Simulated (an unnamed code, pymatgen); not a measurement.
# Which functional gets the lattice constants of Al right?

Al in the cubic space group Fm3̄m; a = 4.034 Å, as measured (doi:10.1021/jp102463p). The cell and the atoms were relaxed at zero pressure with eight functionals in the unnamed code.

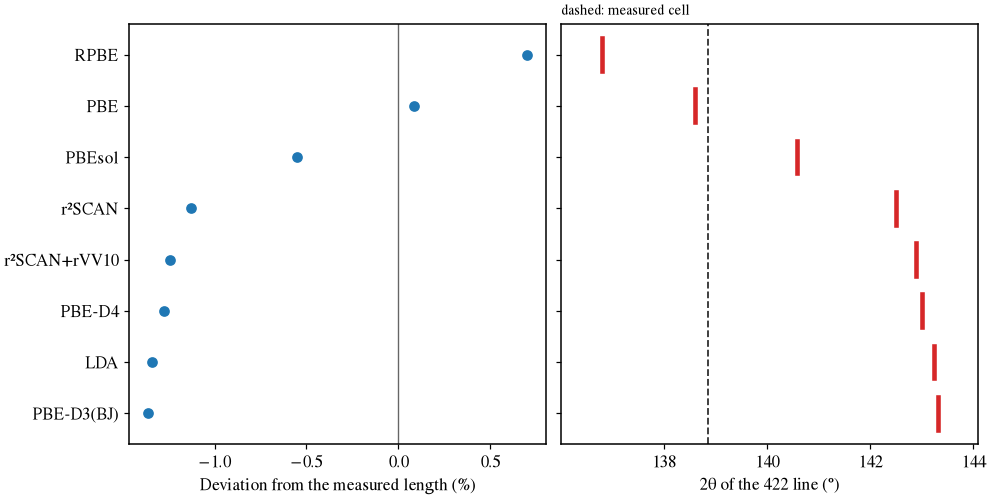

PBE comes closest to the measured volume (+0.2 %); PBE-D3(BJ) gives the smallest cell (−4.0 %) and RPBE the largest (+2.1 %). LDA, PBEsol and PBE follow in their usual order: LDA binds most strongly, PBE least. The dispersion correction in PBE-D3(BJ) makes the cell's volume 4.3 % smaller than with PBE alone. In a powder pattern that matters: with Cu Kα radiation (1.5418 Å) the (422) line stands at 138.86° for the measured cell and between 136.79° and 143.31° for the computed ones, a smaller cell giving the larger angle. The computed cells leave out thermal expansion and zero-point motion, which usually make a real cell slightly larger; the temperature of the measurement isn't recorded.

| functional | a (Å) | volume (%) |
| --- | --- | --- |
| measured | 4.034 |  |
| PBE-D3(BJ) | 3.979 | −4.0 |
| LDA | 3.980 | −4.0 |
| PBE-D4 | 3.982 | −3.8 |
| r²SCAN+rVV10 | 3.984 | −3.7 |
| r²SCAN | 3.988 | −3.3 |
| PBEsol | 4.012 | −1.6 |
| PBE | 4.037 | +0.2 |
| RPBE | 4.062 | +2.1 |

Wall times of the underlying runs (Al), all on 3 threads of Intel Xeon at 2.80GHz (Skylake/Cascade Lake), shared host:

| program | run | level | atoms | k-mesh | cutoff | wall time |
| --- | --- | --- | --- | --- | --- | --- |
| pymatgen | X-ray powder pattern | – | – | – | – | 5.2 s |
| unnamed code | cell relaxation | PBE | 1 | 14×14×14 | 420 eV | 9.4 s |
| unnamed code | cell relaxation | LDA | 1 | 14×14×14 | 420 eV | 7.6 s |
| unnamed code | cell relaxation | PBEsol | 1 | 14×14×14 | 420 eV | 3.9 s |
| unnamed code | cell relaxation | PBE-D3(BJ) | 1 | 14×14×14 | 420 eV | 5.1 s |
| unnamed code | cell relaxation | PBE-D4 | 1 | 14×14×14 | 420 eV | 7.9 s |
| unnamed code | cell relaxation | RPBE | 1 | 14×14×14 | 420 eV | 3.1 s |
| unnamed code | cell relaxation | r2SCAN | 1 | 14×14×14 | 500 eV | 5.8 s |
| unnamed code | cell relaxation | r2SCAN+rVV10 | 1 | 14×14×14 | 500 eV | 8.4 s |
